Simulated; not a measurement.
# Single-point calculation, with input and output: InP

- system: InP (6 atoms in the cell)
- method: DFT, r2SCAN, plane waves, PAW, no spin polarisation

The structure derives from an entry of the Crystallography Open Database. Some settings of this run were made unusual or wrong on purpose.

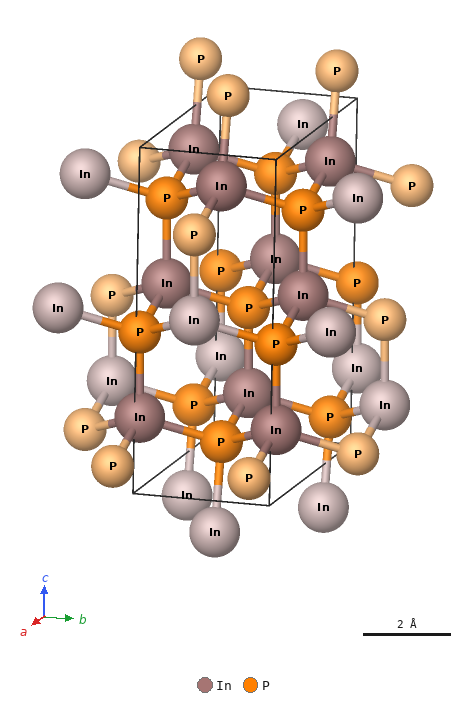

*The input geometry (ball-and-stick view of the cell 2 times as large as that of the calculation, set on its symmetry axes, seen slightly off an axis; neighbours outside the cell are drawn fainter). An atom can appear more than once, as a periodic image.*

Near neighbours in the periodic cell (some may lie outside the picture): In has 4 P at 2.05 to 2.10 Å; P has 4 In at 2.05 to 2.10 Å.

Input file
```yaml
crystal:
  lattice:
    - [2.36285513, -2.36285513, 0.0]
    - [2.36285513, 0.0, -2.36285513]
    - [9.05776886, 2.55968096, 2.55968096]
  atoms:
    - { symbol: In, position: [0.27424861, -0.72575139, 0.7917] }
    - { symbol: In, position: [-0.08685139, -0.08685139, 0.4583666667] }
    - { symbol: In, position: [0.55204861, 0.55204861, 0.1250333333] }
    - { symbol: P, position: [-0.13547639, -0.13547639, 0.8750333333] }
    - { symbol: P, position: [0.50342361, 0.50342361, 0.5417] }
    - { symbol: P, position: [0.14232361, 0.14232361, 0.2083666667] }
basis:
  ecutwfc: 500
kpoints:
  mp_grid: { grid: [7, 7, 3] }
hamiltonian:
  xc: r2scan
scf:
  occupations: { method: gaussian, width: 0.05 }
  max_iter: 80
output:
  forces: true
  eigenvalues: true
  stress: true
```

Hardware: 2 threads of Intel Xeon @ 2.50GHz (Skylake/Cascade Lake), 32 GiB of memory available, shared host.

Launched with:
```bash
dft run input.yaml --threads 2 --pin off --max-ram 5120MiB --backend cpu --events-out ev --progress --plain --runs-dir out
```

The program's output
```
Engine: dft, x86_64-unknown-linux-gnu
Pseudopotentials: kind: paw
Pseudopotential: In, paw, valence charge 13, recommended cutoff 500 eV (meta_gga), In.paw
Pseudopotential: P, paw, valence charge 5, recommended cutoff 500 eV (meta_gga), P.paw
Functional definition: r2SCAN
  parameter k0 = 0.174
  parameter k1 = 0.065
  parameter a1 = 4.9479
  exchange = r2scan_x(k0 = k0, k1 = k1, a1 = a1)
  correlation = r2scan_c
Crystal: 6 atoms, lattice volume = 79.152 Å³
Basis set: ecut = 500 eV, 1975 PW (Γ), exchange–correlation on 100×100×288 points (64 copies of the dense FFT grid, shifted against one another)
Bands: 33, of which v1, the nominal top of the filled ones, is band 27 counted from 1 (26 counted from 0)
Symmetry: 2 space group operations
Space group: Cm (ITA 8), of the structure as read, at distance tolerance 4.3e-5 Å
k-points: 44 of 147 (time reversal used)
Non-local potential: In, projectors of the file, l = 0: 2, l = 1: 2, l = 2: 2, l = 3: 2
Non-local potential: P, projectors of the file, l = 0: 2, l = 1: 2, l = 2: 2
PAW form: soft (Blöchl's): semilocal exchange-correlation on the pseudo side does not see the compensation charge
PAW frozen core: In, regenerated for the run's functional (the file was generated under x = pbe(κ = 0.804, μ = 0.2195149727645171), c = pbe(β = 0.06672455060314922))
PAW frozen core: P, regenerated for the run's functional (the file was generated under x = pbe(κ = 0.804, μ = 0.2195149727645171), c = pbe(β = 0.06672455060314922))
PAW one-centre angular grid: In, 590 points (default); XC on 289 of its mesh's 2783 points in the sphere
PAW one-centre angular grid: P, 302 points (default); XC on 160 Gauss nodes
Initial density: superposition of atomic densities (neutral atoms: chi_scale 0, normalization atom), corrected by the library's trained network
Initial wavefunctions: pseudopotential atomic-orbital guess
Functional: x = r2scan, c = r2scan; τ floored in thin density (d = 2e-4 eV/Å³)
SCF iter   1: F=—  HF=-19089.919853 eV  |F-HF|=—  |Δ(HF+E_count)|=         —  Δρ=8.31e-3  dr2=4.42e-2  dr2_τ=3.64e-1  ethr=1.77e-3  ⟨swp⟩=10.6  Hψ=9324  notcnv=0  defer=1
preconditioner: auto → Resta (q_TF=auto, 2.560 Å⁻¹)  ε∞=4.2  [insulator: Δε(μ)=0.115 eV  Ē_g=17.226 eV  σ=0.050 eV  W_gap=0.89  n_scr=24 (ndim 8)  ℏωp=30.7 eV  f_vac=0.000  D(μ)=0.13/eV (n_scr^D=0)  ε∞_Penn≈4.2]
SCF iter   2: F=—  HF=-19090.165535 eV  |F-HF|=—  |Δ(HF+E_count)|=   2.46e-1  Δρ=4.15e-3  dr2=9.61e-3  dr2_τ=5.43e-4  ethr=8.19e-5  ⟨swp⟩=3.0  Hψ=3446  notcnv=0  defer=72
SCF iter   3: F=—  HF=-19090.167751 eV  |F-HF|=—  |Δ(HF+E_count)|=   2.22e-3  Δρ=1.50e-3  dr2=1.39e-3  dr2_τ=6.16e-5  ethr=1.78e-5  ⟨swp⟩=3.0  Hψ=2632  notcnv=0  defer=28
automatic band count: iteration 3 solves 32 bands in place of 33: the levels show a gap, and the empty bands left out lie too high to hold charge; the band table lists the bands solved (type scf.n_extra_bands for more)
SCF iter   4: F=—  HF=-19090.168213 eV  |F-HF|=—  |Δ(HF+E_count)|=   4.62e-4  Δρ=2.43e-4  dr2=3.52e-5  dr2_τ=1.09e-6  ethr=2.57e-6  ⟨swp⟩=2.9  Hψ=2624  notcnv=0  defer=28
SCF iter   5: F=—  HF=-19090.168228 eV  |F-HF|=—  |Δ(HF+E_count)|=   1.52e-5  Δρ=3.02e-5  dr2=1.08e-6  dr2_τ=7.08e-8  ethr=6.52e-8  ⟨swp⟩=3.0  Hψ=2928  notcnv=0  defer=28
SCF iter   6: F=—  HF=-19090.168228 eV  |F-HF|=—  |Δ(HF+E_count)|=   1.43e-8  Δρ=1.17e-5  dr2=1.47e-7  dr2_τ=1.50e-8  ethr=1.85e-10  ⟨swp⟩=13.2  Hψ=7818  notcnv=0
SCF iter   7: F=-19090.168228 eV  HF=-19090.168228 eV  |F-HF|=5.78e-10  |Δ(HF+E_count)|=   1.27e-9  Δρ=3.71e-6  dr2=8.43e-9  dr2_τ=7.47e-10  ethr=1.85e-10  ⟨swp⟩=5.4  Hψ=5037  notcnv=0
SCF 1 converged in 7 iterations: F = -19090.168228 eV  dr2 = 8.43e-9
  greatest PAW one-centre occupation: 0.979 electrons in one spin orbital (limit 2), on the In atom at site 0 (counted from 0), in its partial waves of l = 2
```

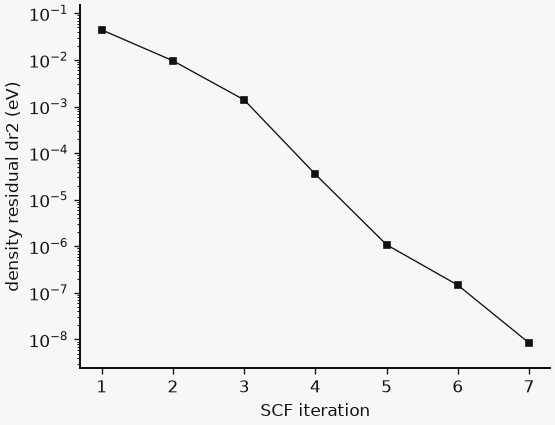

*Convergence of the self-consistent field: density residual dr2 against the SCF iteration.*

The residual falls at every step.

```
SCF converged after 7 iterations
Free energy (F): -19090.168228 eV
Harris-Foulkes:  -19090.168228 eV  (|F-HF|=5.78e-10)
Internal energy: -19090.168133 eV  (E = F + TS)
E sigma→0 (E₀):  -19090.168180 eV
Entropy (-TS):   -0.000095 eV (-0.016 meV/atom)
Fermi energy:    18.885357 eV
--- Per-component energies (eV) ---
  E_band       = 279.660482
  E_kinetic    = 1041.802946
  E_local      = -2935.802164  (includes V_loc(G=0)·N_el)
  E_nonlocal   = 1223.503247
  E_hartree    = 1224.103901
  E_xc         = -820.336950
  E_vxc        = -574.650918  (∫ρ·V_xc dr)
  E_paw        = -14280.031495  (= ΣΔE_a)
  E_vpaw       = -957.185593  (= ΣTr[D̂ρ^β])
  E_aug_tail   = 0.000025  (compensation charges beyond the density's cutoff)
  E_vtau       = 33.784663  (kinetic-family band-sum trace: ∫τ·v_τ [+ j·A + Jᵃ·Aᵃ] dr)
  E_ewald      = -4546.031753
  E_core_change = 2.624111  (= ΣΔE_core)
  E_smearing   = -0.000095  (= −TS)
  E_closure    = -0.000000  (closes the sum)
  Σ components = -19090.168228   (vs F -19090.168228, Δ=0.00e0)
--- Forces (eV/Å), atoms counted from 1 ---
  atom   1  In    -0.08685220     0.00441646     0.00441646
  atom   2  In     0.02404999    -0.00386756    -0.00386756
  atom   3  In    -2.34950981    -0.52883229    -0.52883229
  atom   4  P      2.28381928     0.67453831     0.67453831
  atom   5  P     -0.04921927     0.00471825     0.00471825
  atom   6  P      0.17771180    -0.15097089    -0.15097089
  max |Σ_I F_I| component: 2.28e-6 eV/Å
--- Stress (GPa, compression-positive) ---
      186.683383      -3.104000      -3.104000
       -3.104001     192.826983      -2.731345
       -3.104001      -2.731345     192.826983
  P = ⅓ Tr σ = 190.7791 GPa (1907.791 kbar)
--- Band table (eV; the first three rows and the last of 44) ---
  k-point 0: bands = ["-0.5415", "-0.4334", "-0.1171", "0.1824", "0.1951", "0.2217", "0.3538", "0.3610", "0.3871", "0.4245", "1.0400", "1.0626", "1.0876", "1.0992", "1.1867", "1.2146", "2.9010", "2.9938", "10.6412", "10.7236", "16.7998", "16.9050", "16.9572", "17.2083", "18.7599", "19.1080", "19.1562", "21.5486", "21.7345", "21.9799", "22.3206", "22.4763"]
  k-point 1: bands = ["-0.5753", "-0.3642", "-0.1976", "0.2142", "0.2218", "0.3067", "0.3252", "0.3876", "0.3994", "0.5959", "1.0364", "1.0461", "1.0723", "1.1134", "1.1583", "1.2471", "1.5767", "4.6882", "8.0295", "13.8291", "16.4731", "16.5827", "17.0593", "17.6655", "17.7262", "18.4919", "18.6260", "21.5227", "21.8519", "22.1598", "22.6586", "22.8101"]
  k-point 2: bands = ["-0.5322", "-0.4267", "-0.2615", "0.2589", "0.3047", "0.3723", "0.3951", "0.4446", "0.5160", "0.7126", "0.9878", "1.0160", "1.0399", "1.0974", "1.1496", "1.2258", "2.7794", "3.9892", "9.8020", "12.1430", "14.5862", "15.1801", "15.5885", "17.0961", "17.2307", "17.5881", "18.1134", "21.3977", "21.5545", "22.5557", "23.2324", "23.6062"]
  k-point 43: bands = ["-0.6423", "-0.5909", "-0.4806", "0.4267", "0.4900", "0.5518", "0.6223", "0.6524", "0.7727", "0.8939", "0.9496", "1.0868", "1.1458", "1.2046", "1.2804", "5.2013", "5.7484", "6.5038", "7.6505", "9.5180", "9.8667", "11.8751", "12.0995", "12.5700", "13.7826", "14.6504", "16.1766", "20.0032", "21.6598", "21.7676", "21.9624", "23.0246"]
```

Outcome

```csv
quantity,value
outcome,converged
space group (tolerance 0.01 Å),Cm (8)
electrons treated,54
free energy,−19090.1682 eV
Fermi energy,18.885 eV
gap on the k-point mesh,none (metallic)
pressure,190.78 GPa
largest force (length of the vector),2.475 eV/Å
wall time,17 s (CPU time 33 s)
peak memory,0.6 GiB
```

Diagnosis

This input holds a deliberate fault: a lattice far too small (`crystal.lattice`). The atoms are squeezed together and the pressure is enormous. The program still converged, but the numbers can't be taken as results for the intended system.
